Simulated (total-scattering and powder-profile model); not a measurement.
# G(r) of EuRh₂Si₂ with X-rays and with neutrons

EuRh₂Si₂ (space group I4/mmm, No. 139), a = 4.097 Å and c = 10.237 Å (computed by DFT). Both functions were computed from this structure, cut at Q = 30 Å⁻¹.

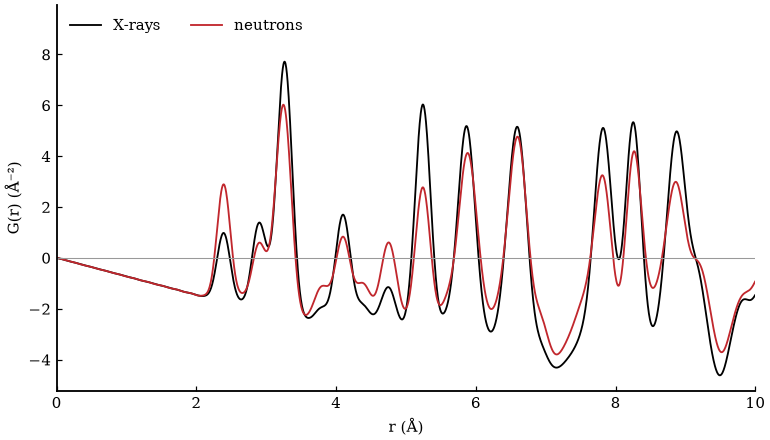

Every pair of atoms contributes at the same distance to both curves, but not with the same weight, since it counts by the product of what both atoms scatter. Eu–Eu pairs, nearest at 4.10 Å, have a weight of 3.03 with X-rays and 1.75 with neutrons (1 would be a pair of average scatterers). X-rays weigh atoms by their electrons (Eu 63, Rh 45 and Si 14), neutrons by nuclear scattering lengths (Eu 7.2 fm, Rh 5.9 fm and Si 4.1 fm). The structure is taken as given: this run doesn't tell whether it is the form that the compound takes at room conditions.
